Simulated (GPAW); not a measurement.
Al2O3 (Corundum), treated twice.

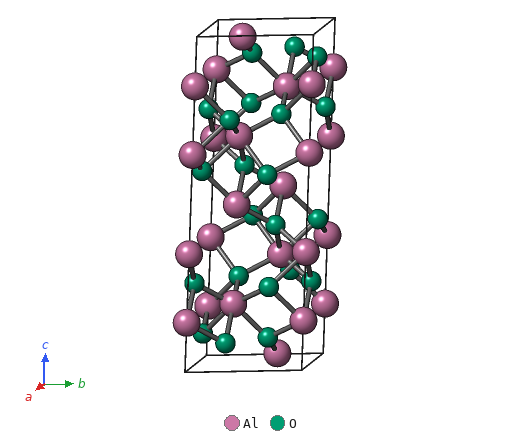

The structure (aluminium pink, oxygen teal). Some periodic images of atoms are drawn too.

The structure is trigonal, space group R-3c (No. 167). Conventional cell: a = 4.760 Å, b = 4.760 Å, c = 12.996 Å, α = 90.00°, β = 90.00°, γ = 120.00°. Al has 6 O at 1.85 to 1.97 Å nearest. Nearest to O lie 4 Al at 1.85 to 1.97 Å. Farther neighbours and most contacts between anions are not listed.

```xyz
10
Lattice="2.3802 1.3742 4.3319 -2.3802 1.3742 4.3319 0.0000 -2.7485 4.3319" Properties=species:S:1:pos:R:3 pbc="T T T"
Al    0.0000    0.0000    4.5765
Al    0.0000    0.0000    1.9213
Al    0.0000    0.0000    8.4191
Al    0.0000    0.0000   11.0743
O    -0.9203    1.3742    7.5808
O    -0.7300   -1.4841    7.5808
O     1.6503    0.1099    7.5808
O     0.9203   -1.3742    5.4148
O     0.7300    1.4841    5.4148
O    -1.6503   -0.1099    5.4148
```

The cell and positions come from the Crystallography Open Database and are kept as given unless a step says otherwise.

The first (GPAW, G0W0 on PBE, PAW, 4×4×4 mesh, 193 bands, screening to 100 eV, Godby-Needs plasmon pole) moved the gap on the mesh from 6.23 eV to 8.70 eV.

What gap does the second give (GPAW, G0W0 with rALDA vertex on PBE, PAW, 4×4×4 mesh, 89 bands, screening to 60 eV, Godby-Needs plasmon pole)?

8.77 eV, that is +0.07 eV from the first. 

These stock PAW sets were not made for GW.

In the G0W0 with rALDA vertex run levels were corrected at 1 k point alone, so a gap called «on the mesh» is the least over those, and an edge elsewhere would be missed.

Wall times in the study that this comes from, which may hold more runs than are used here (GPAW, PBE, Al2O3, 10 atoms, k-mesh 4×4×4, cutoff 600 eV), all on 8 MPI ranks of Arm Neoverse V2, shared host:

| run | bands | screening cutoff | frequencies | wall time |
| --- | --- | --- | --- | --- |
| states at fixed density | 203 | – | – | 54 s |
| GW | 193 | 100 eV | plasmon pole | 8.8 min |
| GW | 89 | 60 eV | plasmon pole | 2.2 min |

Each time is that of one step. Some steps read the files of earlier runs, which need not all be listed here.

[Paths, hosts, dates, memory and timing lines, banners, echoed tables and standing remarks are left out of the program output.]

[Logs are printed without paths, hosts, clocks, repeated set-up lines and the standing remarks that a program may print on its own settings, such as how far it seeks lower states.]

[Runs of the session that timed out or met a known fault of the program may be left out.]

[Hosts, paths, dates, database ids (printed as entryN), source tags and the programs' standing remarks are cut or masked in the printed files.]
